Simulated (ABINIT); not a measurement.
## Phonon bands calculation, with input and output: Ir (part 1 of 3)

System: Ir (Fm-3m, 1 atom in the cell).
Method: Kohn-Sham DFT of a periodic cell, LDA, PseudoDojo NC SR LDA v0.4.1 standard, no spin polarisation (ABINIT 10.8.3).

The structure derives from an entry of the Crystallography Open Database.

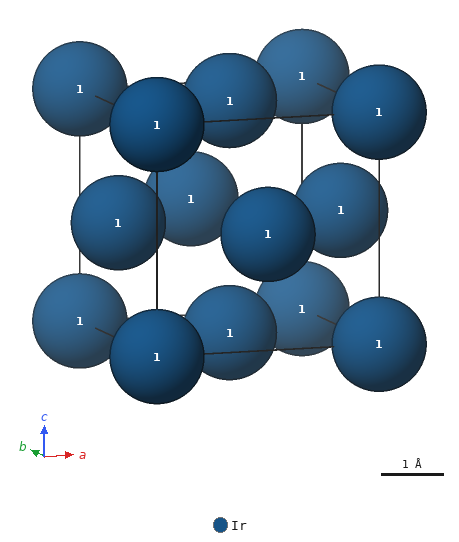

*The structure as given in the input (spheres-only view of the cell 4 times as large as that of the calculation, set on its symmetry axes, seen slightly off an axis; atoms are numbered from 1 in the order of the input).*

**Input file**
```
# Datasets
ndtset 4

# Pseudopotentials
pp_dirpath "./"
pseudos "Ir.upf"

# Structure
acell 5.0865779933 5.0865779933 5.0865779933
rprim
     0.0000000000     0.7071067812     0.7071067812
     0.7071067812     0.0000000000     0.7071067812
     0.7071067812     0.7071067812     0.0000000000
ntypat 1
znucl 77
natom 1
typat 1
chkprim 0
chksymtnons 0
tolsym 1.0e-6
xred
            0.0            0.0            0.0

# Plane-wave basis
ecut 816.341587 eV
ecutsm 0.5

# k points
ngkpt 12 12 12
nshiftk 1
shiftk 0.0 0.0 0.0

# Exchange and correlation
ixc 7

# Bands and occupations
nband 17
occopt 7
tsmear 0.136 eV

# SCF cycle
nstep 80

# Output
prteig 0
prtebands 0
prtwf 0
prtden 0
prtpot 0

# Dataset 1: ground state
kptopt1 1
tolvrs1 1.0e-15
prtwf1 1
tolwfr1 1.0e-14
nbdbuf1 4
nline1 6

# Dataset 2: response at q = 0 to atomic displacements
rfphon2 1
rfatpol2 1 1
rfdir2 1 1 1
getwfk2 1
kptopt2 2
nqpt2 1
qpt2 0.0 0.0 0.0
tolvrs2 1.0e-8

# Dataset 3: atomic displacements at q = 0.5 0.0 0.0
rfphon3 1
rfatpol3 1 1
rfdir3 1 1 1
getwfk3 1
kptopt3 3
nqpt3 1
qpt3 1/2 0.0 0.0
tolvrs3 1.0e-8

# Dataset 4: atomic displacements at q = 0.5 0.5 0.0
rfphon4 1
rfatpol4 1 1
rfdir4 1 1 1
getwfk4 1
kptopt4 3
nqpt4 1
qpt4 1/2 1/2 0.0
tolvrs4 1.0e-8
```

**File mrgddb.in**
```
merged_DDB
Ir
4
runo_DS1_DDB
runo_DS2_DDB
runo_DS3_DDB
runo_DS4_DDB
```

**File anaddb.abi**
```
ddb_filepath "merged_DDB"
output_file "anaddb.abo"
outdata_prefix "ana"
asr 1
chneut 0
dipdip 0
dieflag 0
enunit 0
ifcflag 1
brav 1
ngqpt 2 2 2
nqshft 1
q1shft 0.0 0.0 0.0
nqpath 10
ndivsm 6
qpath
     0.0000000000     0.0000000000     0.0000000000
     0.5000000000     0.0000000000     0.5000000000
     0.5000000000     0.2500000000     0.7500000000
     0.3750000000     0.3750000000     0.7500000000
     0.0000000000     0.0000000000     0.0000000000
     0.5000000000     0.5000000000     0.5000000000
     0.6250000000     0.2500000000     0.6250000000
     0.5000000000     0.2500000000     0.7500000000
     0.5000000000     0.5000000000     0.5000000000
     0.3750000000     0.3750000000     0.7500000000
prtdos 2
ng2qpt 20 20 20
dosdeltae 2.0e-5
```

Run on 4 threads of Arm Neoverse V2, 112 GiB of memory available, shared host.

Command:
```bash
mpirun --bind-to none -np 4 abinit run.abi > log 2>&1
mrgddb < mrgddb.in > mrgddb.log 2>&1
anaddb anaddb.abi > anaddb.log 2>&1
```

**Log**
```
.Version 10.8.3 of ABINIT
 DATASET    1 : space group Fm -3 m (#225); Bravais cF (face-center cubic)
================================================================================
 Values of the parameters that define the memory need for DATASET  1.
     intxc =       0    ionmov =       0      iscf =       7    lmnmax =       8
     lnmax =       8     mgfft =      27  mpssoang =       4    mqgrid =    3001
     natom =       1  nloc_mem =       1    nspden =       1   nspinor =       1
    nsppol =       1      nsym =      48    n1xccc =    2501    ntypat =       1
    occopt =       7   xclevel =       1
       mpw =         745          nfft =       19683          nkpt =          72
================================================================================
================================================================================

 DATASET    2 : space group Fm -3 m (#225); Bravais cF (face-center cubic)
================================================================================
 Values of the parameters that define the memory need for DATASET  2 (RF).
     intxc =       0      iscf =       7    lmnmax =       8     lnmax =       8
     mgfft =      27  mpssoang =       4    mqgrid =    3001     natom =       1
  nloc_mem =       1    nspden =       1   nspinor =       1    nsppol =       1
      nsym =      48    n1xccc =    2501    ntypat =       1    occopt =       7
   xclevel =       1
      nfft =       19683          nkpt =         868
================================================================================
================================================================================

 DATASET    3 : space group Fm -3 m (#225); Bravais cF (face-center cubic)
================================================================================
 Values of the parameters that define the memory need for DATASET  3 (RF).
     intxc =       0      iscf =       7    lmnmax =       8     lnmax =       8
     mgfft =      27  mpssoang =       4    mqgrid =    3001     natom =       1
  nloc_mem =       1    nspden =       1   nspinor =       1    nsppol =       1
      nsym =      48    n1xccc =    2501    ntypat =       1    occopt =       7
   xclevel =       1
      nfft =       19683          nkpt =        1728
================================================================================
================================================================================

 DATASET    4 : space group Fm -3 m (#225); Bravais cF (face-center cubic)
================================================================================
 Values of the parameters that define the memory need for DATASET  4 (RF).
     intxc =       0      iscf =       7    lmnmax =       8     lnmax =       8
     mgfft =      27  mpssoang =       4    mqgrid =    3001     natom =       1
  nloc_mem =       1    nspden =       1   nspinor =       1    nsppol =       1
      nsym =      48    n1xccc =    2501    ntypat =       1    occopt =       7
   xclevel =       1
      nfft =       19683          nkpt =        1728
================================================================================
================================================================================

--------------------------------------------------------------------------------
------------- Echo of variables that govern the present computation ------------
--------------------------------------------------------------------------------
 -outvars: echo values of preprocessed input variables --------
            acell      5.0865779933E+00  5.0865779933E+00  5.0865779933E+00 Bohr
              amu      1.92220000E+02
          chkprim           0
      chksymtnons           0
             ecut      3.00000000E+01 Hartree
           ecutsm      5.00000000E-01 Hartree
           getwfk1          0
           getwfk2          1
           getwfk3          1
           getwfk4          1
                       outvar_i_n : Printing only first  50 k-points.
              ixc           7
           jdtset        1    2    3    4
                       outvar_i_n : Printing only first  50 k-points.
           kptopt1          1
           kptopt2          2
           kptopt3          3
           kptopt4          3
         kptrlatt       12    0    0      0   12    0      0    0   12
          kptrlen      6.10389359E+01
            natom           1
            nband1         17
            nband2         17
            nband3         17
            nband4         17
           nbdbuf1          4
           nbdbuf2          2
           nbdbuf3          2
           nbdbuf4          2
           ndtset           4
            ngfft          27      27      27
             nkpt1         72
             nkpt2        868
             nkpt3       1728
             nkpt4       1728
            nline1          6
            nline2          4
            nline3          4
            nline4          4
             nqpt1          0
             nqpt2          1
             nqpt3          1
             nqpt4          1
            nstep          80
             nsym          48
           ntypat           1
                       prtocc : prtvol=0, do not print more k-points.
                       prtocc : prtvol=0, do not print more k-points.
                       prtocc : prtvol=0, do not print more k-points.
                       prtocc : prtvol=0, do not print more k-points.
           occopt           7
        optdriver1          0
        optdriver2          1
        optdriver3          1
        optdriver4          1
           prtden           0
        prtebands           0
           prteig           0
            prtwf1          1
            prtwf2          0
            prtwf3          0
            prtwf4          0
              qpt1     0.00000000E+00  0.00000000E+00  0.00000000E+00
              qpt2     0.00000000E+00  0.00000000E+00  0.00000000E+00
              qpt3     5.00000000E-01  0.00000000E+00  0.00000000E+00
              qpt4     5.00000000E-01  5.00000000E-01  0.00000000E+00
           rfphon1          0
           rfphon2          1
           rfphon3          1
           rfphon4          1
            rprim      0.0000000000E+00  7.0710678120E-01  7.0710678120E-01
                       7.0710678120E-01  0.0000000000E+00  7.0710678120E-01
                       7.0710678120E-01  7.0710678120E-01  0.0000000000E+00
          spgroup         225
           tolsym      1.00000000E-06
           tolvrs1     1.00000000E-15
           tolvrs2     1.00000000E-08
           tolvrs3     1.00000000E-08
           tolvrs4     1.00000000E-08
           tolwfr1     1.00000000E-14
           tolwfr2     0.00000000E+00
           tolwfr3     0.00000000E+00
           tolwfr4     0.00000000E+00
           tsmear      4.99790782E-03 Hartree
            typat      1
                       outvars : Printing only first  50 k-points.
            znucl       77.00000

================================================================================

 chkinp: Checking input parameters for consistency, jdtset=   1.

 chkinp: Checking input parameters for consistency, jdtset=   2.

 chkinp: Checking input parameters for consistency, jdtset=   3.

 chkinp: Checking input parameters for consistency, jdtset=   4.

================================================================================
== DATASET  1 ==================================================================

--- !DatasetInfo
iteration_state: {dtset: 1, }
dimensions: {natom: 1, nkpt: 72, mband: 17, nsppol: 1, nspinor: 1, nspden: 1, mpw: 745, }
cutoff_energies: {ecut:  30.0, pawecutdg:  -1.0, }
electrons: {nelect:   1.70000000E+01, charge:   0.00000000E+00, occopt:   7.00000000E+00, tsmear:   4.99790782E-03, }
meta: {optdriver: 0, ionmov: 0, optcell: 0, iscf: 7, paral_kgb: 0, }
...

 Exchange-correlation functional for the present dataset will be:
  LDA: Perdew-Wang 92 LSD fit to Ceperley-Alder data - ixc=7
  J.P.Perdew and Y.Wang, PRB 45, 13244 (1992)

 Real(R)+Recip(G) space primitive vectors, cartesian coordinates (Bohr,Bohr^-1):
 R(1)=  0.0000000  3.5967538  3.5967538  G(1)= -0.1390142  0.1390142  0.1390142
 R(2)=  3.5967538  0.0000000  3.5967538  G(2)=  0.1390142 -0.1390142  0.1390142
 R(3)=  3.5967538  3.5967538  0.0000000  G(3)=  0.1390142  0.1390142 -0.1390142
 Unit cell volume ucvol=  9.3059802E+01 bohr^3
 Angles (23,13,12)=  6.00000000E+01  6.00000000E+01  6.00000000E+01 degrees

 getcut: wavevector=  0.0000  0.0000  0.0000  ngfft=  27  27  27
         ecut(hartree)=     30.000   => boxcut(ratio)=   2.07617

--- Pseudopotential description ------------------------------------------------
- pspini: atom type   1  psp file is ./Ir.upf
  77.00000  17.00000  180309                  znucl, zion, pspdat
12 -1012 3 -1 1296                            pspcod,pspxc,lmax,lloc,mmax
     nproj     2     2     2     2

   4.68563106E+02                                ecore*ucvol(ha*bohr**3)
--------------------------------------------------------------------------------

================================================================================

--- !BeginCycle
iteration_state: {dtset: 1, }
solver: {iscf: 7, nstep: 80, nline: 6, wfoptalg: 0, }
tolerances: {tolwfr: 1.00E-14, tolvrs: 1.00E-15, }
...

     iter   Etot(hartree)      deltaE(h)  residm     vres2
 ETOT  1  -114.93554700902    -1.149E+02 6.714E-02 1.395E+01
 ETOT  2  -114.96075257413    -2.521E-02 9.316E-07 6.597E+00
 ETOT  3  -114.96275879241    -2.006E-03 7.396E-05 1.640E-02
 ETOT  4  -114.96276407505    -5.283E-06 2.559E-07 1.697E-04
 ETOT  5  -114.96276412532    -5.027E-08 2.192E-09 4.110E-07
 ETOT  6  -114.96276412545    -1.278E-10 7.172E-12 1.195E-09
 ETOT  7  -114.96276412545     1.478E-12 2.109E-14 7.265E-13
 ETOT  8  -114.96276412545     5.969E-13 7.903E-15 7.797E-14
 ETOT  9  -114.96276412545     9.948E-14 7.836E-15 1.981E-15
 ETOT 10  -114.96276412545    -3.254E-12 7.825E-15 4.395E-17

 At SCF step   10  max residual=  7.82E-15 < tolwfr=  1.00E-14 AND vres2   =  4.40E-17 < tolvrs=  1.00E-15 =>converged.

 Cartesian components of stress tensor (hartree/bohr^3)
  sigma(1 1)= -3.94215066E-06  sigma(3 2)=  0.00000000E+00
  sigma(2 2)= -3.94215066E-06  sigma(3 1)=  0.00000000E+00
  sigma(3 3)= -3.94215066E-06  sigma(2 1)=  0.00000000E+00

--- !ResultsGS
iteration_state: {dtset: 1, }
comment   : Summary of ground state results
lattice_vectors:
- [  0.0000000,   3.5967538,   3.5967538, ]
- [  3.5967538,   0.0000000,   3.5967538, ]
- [  3.5967538,   3.5967538,   0.0000000, ]
lattice_lengths: [   5.08658,    5.08658,    5.08658, ]
lattice_angles: [ 60.000,  60.000,  60.000, ] # degrees, (23, 13, 12)
lattice_volume:   9.3059802E+01
convergence: {deltae: -3.254E-12, res2:  4.395E-17, residm:  7.825E-15, diffor: null, }
etotal    :  -1.14962764E+02
entropy   :   0.00000000E+00
fermie    :   6.73790057E-01
cartesian_stress_tensor: # hartree/bohr^3
- [ -3.94215066E-06,   0.00000000E+00,   0.00000000E+00, ]
- [  0.00000000E+00,  -3.94215066E-06,   0.00000000E+00, ]
- [  0.00000000E+00,   0.00000000E+00,  -3.94215066E-06, ]
pressure_GPa:   1.1598E-01
xred      :
- [  0.0000E+00,   0.0000E+00,   0.0000E+00, Ir]
cartesian_forces: # hartree/bohr
- [ -0.00000000E+00,  -0.00000000E+00,  -0.00000000E+00, ]
force_length_stats: {min:   0.00000000E+00, max:   0.00000000E+00, mean:   0.00000000E+00, }
...

 Integrated electronic density in atomic spheres:
 ------------------------------------------------
 Atom  Sphere_radius  Integrated_density
    1        2.00000         13.34197648
================================================================================

 ----iterations are completed or convergence reached----

 Mean square residual over all n,k,spin=   13.220E-16; max=  78.250E-16
 reduced coordinates (array xred) for    1 atoms
       0.000000000000      0.000000000000      0.000000000000
 rms dE/dt=  0.0000E+00; max dE/dt=  0.0000E+00; dE/dt below (all hartree)
    1       0.000000000000      0.000000000000      0.000000000000

 cartesian coordinates (angstrom) at end:
    1      0.00000000000000     0.00000000000000     0.00000000000000

 cartesian forces (hartree/bohr) at end:
    1     -0.00000000000000    -0.00000000000000    -0.00000000000000
 frms,max,avg= 0.0000000E+00 0.0000000E+00   0.000E+00  0.000E+00  0.000E+00 h/b

 cartesian forces (eV/Angstrom) at end:
    1     -0.00000000000000    -0.00000000000000    -0.00000000000000
 frms,max,avg= 0.0000000E+00 0.0000000E+00   0.000E+00  0.000E+00  0.000E+00 e/A
 length scales=  5.086577993300  5.086577993300  5.086577993300 bohr
              =  2.691701153709  2.691701153709  2.691701153709 angstroms
 Fermi (or HOMO) energy (hartree) =   0.67379   Average Vxc (hartree)=  -0.56939
 Eigenvalues (hartree) for nkpt=  72  k points:
 kpt#   1, nband= 17, wtk=  0.00058, kpt=  0.0000  0.0000  0.0000 (reduced coord)
  -2.75121   -1.14529   -1.14529   -1.14529    0.25245    0.52325    0.52325    0.52325
   0.62719    0.62719    1.17174    1.37756    1.37756    1.37756    1.58730    1.93952
   1.93952
      occupation numbers for kpt#   1
   2.00000    2.00000    2.00000    2.00000    2.00000    2.00000    2.00000    2.00000
   2.00000    2.00000    0.00000    0.00000    0.00000    0.00000    0.00000    0.00000
   0.00000
 prteigrs : prtvol=0 or 1, do not print more k-points.

--- !EnergyTerms
iteration_state     : {dtset: 1, }
comment             : Components of total free energy in Hartree
kinetic             :  3.21759148122266E+01
hartree             :  1.43301908404792E+01
xc                  : -2.13255039883766E+01
Ewald energy        : -9.20986823107831E+01
psp_core            :  5.03507523139567E+00
local_psp           : -5.89819767878548E+01
non_local_psp       :  5.90240064441172E+00
internal            : -1.14962581558501E+02
'-kT*entropy'       : -1.82566947616026E-04
total_energy        : -1.14962764125449E+02
total_energy_eV     : -3.12829617852320E+03
band_energy         : -7.83532042633680E+00
...

 Cartesian components of stress tensor (hartree/bohr^3)
  sigma(1 1)= -3.94215066E-06  sigma(3 2)=  0.00000000E+00
  sigma(2 2)= -3.94215066E-06  sigma(3 1)=  0.00000000E+00
  sigma(3 3)= -3.94215066E-06  sigma(2 1)=  0.00000000E+00

-Cartesian components of stress tensor (GPa)         [Pressure=  1.1598E-01 GPa]
- sigma(1 1)= -1.15982077E-01  sigma(3 2)=  0.00000000E+00
- sigma(2 2)= -1.15982077E-01  sigma(3 1)=  0.00000000E+00
- sigma(3 3)= -1.15982077E-01  sigma(2 1)=  0.00000000E+00

================================================================================
== DATASET  2 ==================================================================

--- !DatasetInfo
iteration_state: {dtset: 2, }
dimensions: {natom: 1, nkpt: 868, mband: 17, nsppol: 1, nspinor: 1, nspden: 1, mpw: 745, }
cutoff_energies: {ecut:  30.0, pawecutdg:  -1.0, }
electrons: {nelect:   1.70000000E+01, charge:   0.00000000E+00, occopt:   7.00000000E+00, tsmear:   4.99790782E-03, }
meta: {optdriver: 1, rfphon: 1, }
...

 mkfilename : getwfk/=0, take file _WFK from output of DATASET   1.

 Exchange-correlation functional for the present dataset will be:
  LDA: Perdew-Wang 92 LSD fit to Ceperley-Alder data - ixc=7
  J.P.Perdew and Y.Wang, PRB 45, 13244 (1992)
```
